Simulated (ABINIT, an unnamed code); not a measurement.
# A GW chain in ABINIT: AgBr (F-43m)

Aim: the G0W0 gap of AgBr (F-43m) on LDA, step by step.

Main program and level: ABINIT 10.8.3; LDA and many-body steps on it, plane waves.

## (1) The starting structure

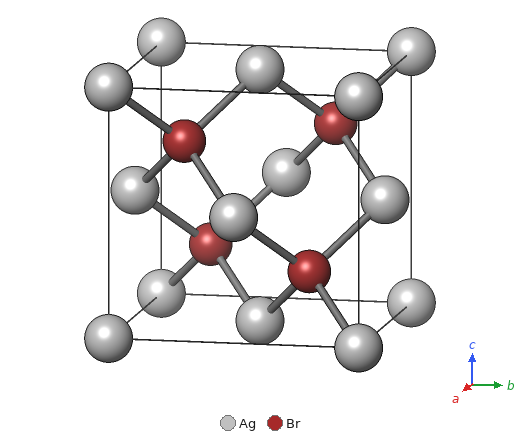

Start, viewed slightly off an axis; silver light grey, bromine red. This picture shows the conventional cell, with its axes. Bonds to atoms that aren't drawn are left out. Some periodic images of atoms are drawn too.

The cell and positions are those that the Materials Project relaxed with its own functionals (PBE, PBE+U or r2SCAN), kept fixed. This is not the form that AgBr usually takes at ambient conditions.

## (2) Ground state

This step: ABINIT 10.8.3; DFT, LDA, plane waves, norm-conserving pseudopotentials.

The ground-state density comes first.

The input, run.abi:

```
acell 3*1.0 Angstrom
rprim 
  -0.000000000000 3.119896340000 3.119896340000
  3.119896340000 -0.000000000000 3.119896340000
  3.119896340000 3.119896340000 -0.000000000000
ntypat 2
znucl 47 35
natom 2
typat 1 2
xred 
  0.000000000000 0.000000000000 0.000000000000
  0.750000000000 0.750000000000 0.750000000000
pp_dirpath "pseudos"
pseudos "Ag.upf, Br.upf"
ecut 39
ngkpt 6 6 6
nshiftk 1
shiftk 0 0 0
kptopt 1
chksymbreak 0
nband 18
occopt 1
tolvrs 1e-10
nstep 60
prtwf 0
optforces 0
optstress 0
indata_prefix "in"
outdata_prefix "out"
tmpdata_prefix "tmp"
```

Started as:

```sh
> OMP_NUM_THREADS=1 mpirun -n 4 abinit run.abi > log
```

Numbers of over 12 decimals in the logs are rounded to 6 here.

What it wrote:

```text
.Version 10.8.3 of ABINIT. v10.8.2 released Aug 2026.

 Symmetries : space group F-4 3 m (#216); Bravais cF (face-center cubic)
================================================================================
 Values of the parameters that define the memory need of the present run
     intxc =       0    ionmov =       0      iscf =       7    lmnmax =       6
     lnmax =       6     mgfft =      48  mpssoang =       3    mqgrid =    3001
     natom =       2  nloc_mem =       1    nspden =       1   nspinor =       1
    nsppol =       1      nsym =      24    n1xccc =    2501    ntypat =       2
    occopt =       1   xclevel =       1
-    mband =          18        mffmem =           1         mkmem =           4
       mpw =        4785          nfft =      110592          nkpt =          16
================================================================================
  Rough estimation (10% accuracy) of disk space for files :
================================================================================

--------------------------------------------------------------------------------
------------- Echo of variables that govern the present computation ------------
--------------------------------------------------------------------------------
 -outvars: echo values of preprocessed input variables --------
            acell      1.8897261259E+00  1.8897261259E+00  1.8897261259E+00 Bohr

      chksymbreak           0
             ecut      3.90000000E+01 Hartree
-          fftalg         312

              ixc       -1012
              kpt      0.00000000E+00  0.00000000E+00  0.00000000E+00
                       1.66666667E-01  0.00000000E+00  0.00000000E+00
                       3.33333333E-01  0.00000000E+00  0.00000000E+00
                       5.00000000E-01  0.00000000E+00  0.00000000E+00
                       1.66666667E-01  1.66666667E-01  0.00000000E+00
                       3.33333333E-01  1.66666667E-01  0.00000000E+00
                       5.00000000E-01  1.66666667E-01  0.00000000E+00
                      -3.33333333E-01  1.66666667E-01  0.00000000E+00
                      -1.66666667E-01  1.66666667E-01  0.00000000E+00
   [... 5 further rows ...]
                      -3.33333333E-01  3.33333333E-01  1.66666667E-01
                      -3.33333333E-01  5.00000000E-01  1.66666667E-01
         kptrlatt        6    0    0      0    6    0      0    0    6
          kptrlen      5.00270945E+01
P           mkmem           4
            natom           2
            nband          18
            ngfft          48      48      48
             nkpt          16
            nstep          60
             nsym          24
           ntypat           2
              occ      2.000000  2.000000  2.000000  2.000000  2.000000  2.000000
                       2.000000  2.000000  2.000000  2.000000  2.000000  2.000000
                       2.000000  0.000000  0.000000  0.000000  0.000000  0.000000
        optforces           0
        optstress           0
            prtwf           0
            rprim     -0.0000000000E+00  3.1198963400E+00  3.1198963400E+00
[...]
spgroup         216

           tolvrs      1.00000000E-10

             xred      0.0000000000E+00  0.0000000000E+00  0.0000000000E+00
[...]
znucl       47.00000   35.00000

================================================================================

 chkinp: Checking input parameters for consistency.

================================================================================
== DATASET  1 ==================================================================
-   mpi_nproc: 4, omp_nthreads: 1 (-1 if OMP is not activated)

--- !DatasetInfo
iteration_state: {dtset: 1, }
dimensions: {natom: 2, nkpt: 16, mband: 18, nsppol: 1, nspinor: 1, nspden: 1, mpw: 4785, }
cutoff_energies: {ecut:  39.0, pawecutdg:  -1.0, }
electrons: {nelect:   2.60000000E+01, charge:   0.00000000E+00, occopt:   1.00000000E+00, tsmear:   1.00000000E-02, }

 Real(R)+Recip(G) space primitive vectors, cartesian coordinates (Bohr,Bohr^-1):
 R(1)=  0.0000000  5.8957496  5.8957496  G(1)= -0.0848069  0.0848069  0.0848069
 R(2)=  5.8957496  0.0000000  5.8957496  G(2)=  0.0848069 -0.0848069  0.0848069
 R(3)=  5.8957496  5.8957496  0.0000000  G(3)=  0.0848069  0.0848069 -0.0848069
 Unit cell volume ucvol=  4.0987091E+02 bohr^3
 Angles (23,13,12)=  6.00000000E+01  6.00000000E+01  6.00000000E+01 degrees

 getcut: wavevector=  0.0000  0.0000  0.0000  ngfft=  48  48  48
         ecut(hartree)=     39.000   => boxcut(ratio)=   2.04781

--- Pseudopotential description ------------------------------------------------
- Ag Generated using ONCVPSP code by D. R. Hamann
- 47.00000  19.00000  180309                  znucl, zion, pspdat
12 -1012 2 -1 1484                            pspcod,pspxc,lmax,lloc,mmax
     nproj     2     2     2
  pspatm : epsatm=   27.75151743
         --- l  ekb(1:nproj) -->
[...]
pspatm: atomic psp has been read  and splines computed

- Br Generated using ONCVPSP code by D. R. Hamann
- 35.00000   7.00000  180309                  znucl, zion, pspdat
12 -1012 2 -1 1084                            pspcod,pspxc,lmax,lloc,mmax
     nproj     2     2     2
  pspatm : epsatm=   10.24179696
         --- l  ekb(1:nproj) -->
[...]
2    2.423121    0.400160
 pspatm: atomic psp has been read  and splines computed

   9.87826174E+02                                ecore*ucvol(ha*bohr**3)
--------------------------------------------------------------------------------

_setup2: Arith. and geom. avg. npw (full set) are    4766.199    4766.187

================================================================================

--- !BeginCycle
iteration_state: {dtset: 1, }
solver: {iscf: 7, nstep: 60, nline: 4, wfoptalg: 0, }
tolerances: {tolvrs: 1.00E-10, }

     iter   Etot(hartree)      deltaE(h)  residm     vres2
 ETOT  1  -170.42518666314    -1.704E+02 2.047E-01 1.844E+02
 ETOT  2  -170.75361170703    -3.284E-01 6.020E-02 1.935E+02
 ETOT  3  -170.78140024139    -2.779E-02 2.019E-03 4.472E+00
 ETOT  4  -170.78157657941    -1.763E-04 2.707E-04 2.053E+00
 ETOT  5  -170.78180286942    -2.263E-04 3.300E-04 2.638E-03
 ETOT  6  -170.78180338570    -5.163E-07 6.496E-05 1.886E-04
 ETOT  7  -170.78180339602    -1.032E-08 6.243E-05 2.954E-05
 ETOT  8  -170.78180339788    -1.866E-09 1.167E-05 5.127E-06
 ETOT  9  -170.78180339842    -5.363E-10 1.143E-05 3.099E-09
 ETOT 10  -170.78180339842     2.359E-12 2.122E-06 1.045E-10
 ETOT 11  -170.78180339842    -1.023E-12 2.175E-06 1.472E-11

 At SCF step   11       vres2   =  1.47E-11 < tolvrs=  1.00E-10 =>converged.

--- !ResultsGS
iteration_state: {dtset: 1, }
comment   : Summary of ground state results
lattice_vectors:
- [ -0.0000000,   5.8957496,   5.8957496, ]
- [  5.8957496,  -0.0000000,   5.8957496, ]
- [  5.8957496,   5.8957496,  -0.0000000, ]
lattice_lengths: [   8.33785,    8.33785,    8.33785, ]
lattice_angles: [ 60.000,  60.000,  60.000, ] # degrees, (23, 13, 12)
lattice_volume:   4.0987091E+02
convergence: {deltae: -1.023E-12, res2:  1.472E-11, residm:  2.175E-06, diffor:  0.000E+00, }
etotal    :  -1.70781803E+02
entropy   :   0.00000000E+00
fermie    :   7.87790950E-02
cartesian_stress_tensor: null
pressure_GPa: null
xred      :
- [  0.0000E+00,   0.0000E+00,   0.0000E+00, Ag]
- [  7.5000E-01,   7.5000E-01,   7.5000E-01, Br]
cartesian_forces: null
force_length_stats: {min: null, max: null, mean: null, }

 Integrated electronic density in atomic spheres:
 ------------------------------------------------
 Atom  Sphere_radius  Integrated_density
    1        2.00000         16.34426474
    2        2.00000          4.15785361
================================================================================

 ----iterations are completed or convergence reached----

 Mean square residual over all n,k,spin=   77.446E-10; max=  21.749E-07
 reduced coordinates (array xred) for    2 atoms
       0.000000000000      0.000000000000      0.000000000000
       0.750000000000      0.750000000000      0.750000000000
 rms dE/dt=  0.0000E+00; max dE/dt=  0.0000E+00; dE/dt below (all hartree)
    1       0.000000000000      0.000000000000      0.000000000000
    2       0.000000000000      0.000000000000      0.000000000000

 cartesian coordinates (angstrom) at end:
    1      0.000000     0.000000     0.000000
    2      4.679845     4.679845     4.679845
 length scales=  1.889726125908  1.889726125908  1.889726125908 bohr
              =  1.000000000000  1.000000000000  1.000000000000 angstroms
 prteigrs : about to open file out_EIG
 Fermi (or HOMO) energy (hartree) =   0.07878   Average Vxc (hartree)=  -0.33475
 Eigenvalues (hartree) for nkpt=  16  k points:
 kpt#   1, nband= 18, wtk=  0.00463, kpt=  0.0000  0.0000  0.0000 (reduced coord)
  -3.22026   -1.88226   -1.88226   -1.88226   -0.46262   -0.06772   -0.06772   -0.06772
  -0.01130   -0.01130    0.07878    0.07878    0.07878    0.10765    0.33852    0.33852
   0.33852    0.47651
 prteigrs : prtvol=0 or 1, do not print more k-points.

--- !EnergyTerms
iteration_state     : {dtset: 1, }
comment             : Components of total free energy in Hartree
kinetic             :  5.74931247460643E+01
hartree             :  6.03920773230457E+01
xc                  : -2.81744463024547E+01
Ewald energy        : -8.87549740052056E+01
psp_core            :  2.41009098255622E+00
local_psp           : -1.74039940642558E+02
non_local_psp       : -1.07735499866885E-01
total_energy        : -1.70781803398419E+02
total_energy_eV     : -4.64720961605957E+03
band_energy         : -1.88740926569778E+01

== END DATASET(S) ==============================================================
================================================================================

 -outvars: echo values of variables after computation  --------
           etotal     -1.7078180340E+02
            nband          18
             nkpt          16
          spgroup         216
 [... the other variables as echoed above ...]

 Calculation completed.
```

The job ended after 23 s (4 MPI ranks of Arm Neoverse N1, shared host; peak memory 0.36 GiB).

Numbers from this step:

| Property | Result |
| --- | --- |
| total energy | -4647.2096 eV |
| gap | 0.7856 eV |
| k of the valence top | 0, 0, 0 |
| k of the conduction bottom | 0, 0, 0 |
| least direct gap | 0.7856 eV |

The gap is direct, at Γ.

## (3) Bands along the symmetry lines

Levels along a band path, at the cheap level, show where the edges lie and whether the meshes to come will hold them.

The input, run.abi:

```
acell 3*1.0 Angstrom
rprim 
  -0.000000000000 3.119896340000 3.119896340000
  3.119896340000 -0.000000000000 3.119896340000
  3.119896340000 3.119896340000 -0.000000000000
ntypat 2
znucl 47 35
natom 2
typat 1 2
xred 
  0.000000000000 0.000000000000 0.000000000000
  0.750000000000 0.750000000000 0.750000000000
pp_dirpath "pseudos"
pseudos "Ag.upf, Br.upf"
ecut 39
iscf -2
irdden 1
kptopt 0
nkpt 50
kpt 
  0.00000000 0.00000000 0.00000000
  -0.06250000 -0.06250000 0.00000000
  -0.12500000 -0.12500000 0.00000000
  -0.18750000 -0.18750000 0.00000000
  -0.25000000 -0.25000000 0.00000000
  -0.31250000 -0.31250000 0.00000000
  -0.37500000 -0.37500000 0.00000000
  -0.43750000 -0.43750000 0.00000000
  -0.50000000 -0.50000000 0.00000000
  -0.48437500 -0.48437500 0.03125000
  -0.46875000 -0.46875000 0.06250000
  -0.45312500 -0.45312500 0.09375000
  -0.43750000 -0.43750000 0.12500000
  -0.42187500 -0.42187500 0.15625000
  -0.40625000 -0.40625000 0.18750000
  -0.39062500 -0.39062500 0.21875000
  -0.37500000 -0.37500000 0.25000000
  -0.37500000 0.00000000 0.37500000
  -0.32812500 0.00000000 0.32812500
  -0.28125000 0.00000000 0.28125000
  -0.23437500 0.00000000 0.23437500
  -0.18750000 0.00000000 0.18750000
  -0.14062500 0.00000000 0.14062500
  -0.09375000 0.00000000 0.09375000
  -0.04687500 0.00000000 0.04687500
  0.00000000 0.00000000 0.00000000
  0.00000000 0.00000000 0.06250000
  0.00000000 0.00000000 0.12500000
  0.00000000 0.00000000 0.18750000
  0.00000000 0.00000000 0.25000000
  0.00000000 0.00000000 0.31250000
  0.00000000 0.00000000 0.37500000
  0.00000000 0.00000000 0.43750000
  0.00000000 0.00000000 0.50000000
  -0.06250000 -0.03125000 0.46875000
  -0.12500000 -0.06250000 0.43750000
  -0.18750000 -0.09375000 0.40625000
  -0.25000000 -0.12500000 0.37500000
  -0.31250000 -0.15625000 0.34375000
  -0.37500000 -0.18750000 0.31250000
  -0.43750000 -0.21875000 0.28125000
  -0.50000000 -0.25000000 0.25000000
  -0.50000000 -0.28125000 0.21875000
  -0.50000000 -0.31250000 0.18750000
  -0.50000000 -0.34375000 0.15625000
  -0.50000000 -0.37500000 0.12500000
  -0.50000000 -0.40625000 0.09375000
  -0.50000000 -0.43750000 0.06250000
  -0.50000000 -0.46875000 0.03125000
  -0.50000000 -0.50000000 0.00000000
istwfk *1
nband 20
nbdbuf 2
tolwfr 1e-08
nstep 40
prtwf 0
prtvol 0
indata_prefix "in"
outdata_prefix "out"
tmpdata_prefix "tmp"
```

What it wrote:

```text
.Version 10.8.3 of ABINIT. v10.8.2 released Aug 2026.

 Symmetries : space group F-4 3 m (#216); Bravais cF (face-center cubic)
[... echo of the input left out ...]
== DATASET  1 ==================================================================
-   mpi_nproc: 4, omp_nthreads: 1 (-1 if OMP is not activated)

--- !DatasetInfo
iteration_state: {dtset: 1, }
dimensions: {natom: 2, nkpt: 50, mband: 20, nsppol: 1, nspinor: 1, nspden: 1, mpw: 4801, }
cutoff_energies: {ecut:  39.0, pawecutdg:  -1.0, }
electrons: {nelect:   2.60000000E+01, charge:   0.00000000E+00, occopt:   1.00000000E+00, tsmear:   1.00000000E-02, }

 Real(R)+Recip(G) space primitive vectors, cartesian coordinates (Bohr,Bohr^-1):
 R(1)=  0.0000000  5.8957496  5.8957496  G(1)= -0.0848069  0.0848069  0.0848069
 R(2)=  5.8957496  0.0000000  5.8957496  G(2)=  0.0848069 -0.0848069  0.0848069
 R(3)=  5.8957496  5.8957496  0.0000000  G(3)=  0.0848069  0.0848069 -0.0848069
 Unit cell volume ucvol=  4.0987091E+02 bohr^3
 Angles (23,13,12)=  6.00000000E+01  6.00000000E+01  6.00000000E+01 degrees

 getcut: wavevector=  0.0000  0.0000  0.0000  ngfft=  48  48  48
         ecut(hartree)=     39.000   => boxcut(ratio)=   2.04781

--- Pseudopotential description ------------------------------------------------
- Ag Generated using ONCVPSP code by D. R. Hamann
- 47.00000  19.00000  180309                  znucl, zion, pspdat
12 -1012 2 -1 1484                            pspcod,pspxc,lmax,lloc,mmax
     nproj     2     2     2
  pspatm : epsatm=   27.75151743
         --- l  ekb(1:nproj) -->
             0    9.563916   -0.377404
             1    3.385278   -0.142579
             2   -1.707172   -0.417657
 pspatm: atomic psp has been read  and splines computed

- Br Generated using ONCVPSP code by D. R. Hamann
- 35.00000   7.00000  180309                  znucl, zion, pspdat
12 -1012 2 -1 1084                            pspcod,pspxc,lmax,lloc,mmax
     nproj     2     2     2
  pspatm : epsatm=   10.24179696
         --- l  ekb(1:nproj) -->
[...]
pspatm: atomic psp has been read  and splines computed

--------------------------------------------------------------------------------

================================================================================
 prteigrs : about to open file out_EIG
 Non-SCF case, kpt    1 (  0.00000  0.00000  0.00000), residuals and eigenvalues=
  6.55E-09  2.22E-09  5.75E-09  8.70E-09  2.76E-09  3.09E-09  5.17E-09  5.70E-09
  3.11E-09  4.61E-09  3.25E-09  8.15E-09  9.22E-09  6.34E-09  3.34E-09  6.36E-09
  8.15E-09  8.48E-09  5.31E-06  4.94E-06
 -3.2203E+00 -1.8823E+00 -1.8823E+00 -1.8823E+00 -4.6262E-01 -6.7718E-02
 -6.7718E-02 -6.7718E-02 -1.1300E-02 -1.1300E-02  7.8779E-02  7.8779E-02
  7.8779E-02  1.0765E-01  3.3852E-01  3.3852E-01  3.3852E-01  4.7651E-01
  5.1196E-01  5.1197E-01
 Non-SCF case, kpt    2 ( -0.06250 -0.06250  0.00000), residuals and eigenvalues=
[...]
4.9186E-01  5.1260E-01
 Non-SCF case, kpt    3 ( -0.12500 -0.12500  0.00000), residuals and eigenvalues=
[...]
1.65E-09  3.04E-09  5.80E-07  3.15E-08
[...]
5.1452E-01  5.1995E-01
[...]
Non-SCF case, kpt   49 ( -0.50000 -0.46875  0.03125), residuals and eigenvalues=
[...]
5.3722E-01  5.6468E-01
 Non-SCF case, kpt   50 ( -0.50000 -0.50000  0.00000), residuals and eigenvalues=
[...]
-4.8500E-02 -4.8500E-02 -9.2341E-03 -6.9173E-03  3.9314E-03  2.2938E-02
  2.2938E-02  2.2883E-01  2.5095E-01  3.8120E-01  4.4745E-01  4.4745E-01
  5.3486E-01  5.6296E-01

--- !ResultsGS
iteration_state: {dtset: 1, }
comment   : Summary of ground state results
lattice_vectors:
- [ -0.0000000,   5.8957496,   5.8957496, ]
- [  5.8957496,  -0.0000000,   5.8957496, ]
- [  5.8957496,   5.8957496,  -0.0000000, ]
lattice_lengths: [   8.33785,    8.33785,    8.33785, ]
lattice_angles: [ 60.000,  60.000,  60.000, ] # degrees, (23, 13, 12)
lattice_volume:   4.0987091E+02
convergence: {deltae:  0.000E+00, res2:  0.000E+00, residm:  9.978E-09, diffor:  0.000E+00, }
etotal    :  -1.70781803E+02
entropy   :   0.00000000E+00
fermie    :   7.87790950E-02
cartesian_stress_tensor: null
pressure_GPa: null
xred      :
- [  0.0000E+00,   0.0000E+00,   0.0000E+00, Ag]
- [  7.5000E-01,   7.5000E-01,   7.5000E-01, Br]
cartesian_forces: null
force_length_stats: {min: null, max: null, mean: null, }

 Integrated electronic density in atomic spheres:
 ------------------------------------------------
 Atom  Sphere_radius  Integrated_density
[...]
================================================================================

 ----iterations are completed or convergence reached----

 Mean square residual over all n,k,spin=   46.468E-10; max=  99.782E-10
 reduced coordinates (array xred) for    2 atoms
       0.000000000000      0.000000000000      0.000000000000
       0.750000000000      0.750000000000      0.750000000000

 cartesian coordinates (angstrom) at end:
[...]
length scales=  1.889726125908  1.889726125908  1.889726125908 bohr
              =  1.000000000000  1.000000000000  1.000000000000 angstroms
 prteigrs : about to open file out_EIG
 Eigenvalues (hartree) for nkpt=  50  k points:
 kpt#   1, nband= 20, wtk=  1.00000, kpt=  0.0000  0.0000  0.0000 (reduced coord)
[...]
kpt#   2, nband= 20, wtk=  1.00000, kpt= -0.0625 -0.0625  0.0000 (reduced coord)
[...]
kpt#   3, nband= 20, wtk=  1.00000, kpt= -0.1250 -0.1250  0.0000 (reduced coord)
[...]
kpt#  49, nband= 20, wtk=  1.00000, kpt= -0.5000 -0.4687  0.0313 (reduced coord)
[...]
0.44179    0.44789    0.53722    0.56468
 kpt#  50, nband= 20, wtk=  1.00000, kpt= -0.5000 -0.5000  0.0000 (reduced coord)
  -3.22027   -1.88228   -1.88227   -1.88227   -0.45401   -0.08086   -0.04850   -0.04850
  -0.00923   -0.00692    0.00393    0.02294    0.02294    0.22883    0.25095    0.38120
   0.44745    0.44745    0.53486    0.56296

== END DATASET(S) ==============================================================
================================================================================

 -outvars: echo values of variables after computation  --------
            nband          20
             nkpt          50
          spgroup         216
 [... the other variables as echoed above ...]

 Calculation completed.
```

Run time: 29 s. Hardware: 4 MPI ranks; peak memory 0.35 GiB; 1.9 min of CPU time.

This step gave:

```
gap                        : 0.7856 eV
k of the valence top       : 0, 0, 0
k of the conduction bottom : 0, 0, 0
least direct gap           : 0.7856 eV
```

The gap is 0.786 eV, as in the run before at this level.

The electronic bands at the labelled points (eV, zero at the top of the highest filled band):

```csv
point,band 10,band 11,band 12,band 13,band 14,band 15,band 16,band 17
Γ,-2.45,0.00,0.00,0.00,0.79,7.07,7.07,7.07
X,-2.33,-2.04,-1.52,-1.52,4.08,4.68,8.23,10.03
U,-2.40,-2.21,-1.59,-1.19,4.55,5.28,7.82,8.92
jump to K,-2.40,-2.21,-1.59,-1.19,4.55,5.28,7.82,8.92
Γ,-2.45,0.00,0.00,0.00,0.79,7.07,7.07,7.07
L,-2.40,-2.32,-0.62,-0.62,3.02,6.63,7.47,7.47
W,-2.24,-2.16,-1.92,-1.23,5.06,5.63,6.94,7.90
X,-2.33,-2.04,-1.52,-1.52,4.08,4.68,8.23,10.03
```

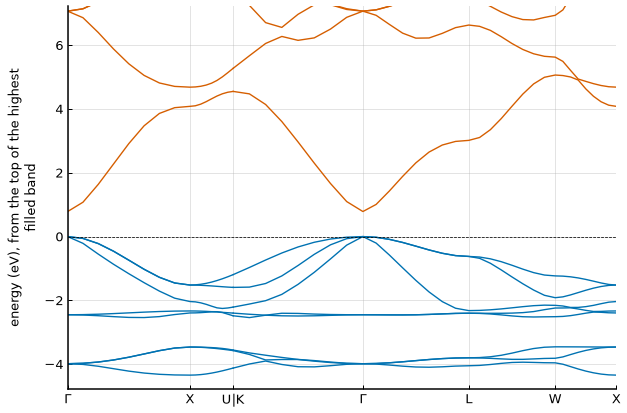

Electronic bands along the path; lines of filled and empty bands in two colours.

(Continued in part 2 of 2.)

[Paths, hosts, dates, memory and timing lines, banners, echoed tables and standing remarks are left out of the program output.]

[Logs are printed without paths, hosts, clocks, repeated set-up lines and the standing remarks that a program may print on its own settings, such as how far it seeks lower states.]

[Runs of the session that timed out or met a known fault of the program may be left out.]

[Hosts, paths, dates, database ids (printed as entryN), source tags and the programs' standing remarks are cut or masked in the printed files.]

[G0W0 gaps are taken among the corrected bands and points alone; a level outside them can change the order at an edge.]

[Where the unnamed code stands beside ABINIT at settings called matched, ABINIT's density can come from a denser mesh and the files from another edition; pairs whose starting gaps differed by over 0.03 eV were left out, so agreement reads better than it is.]
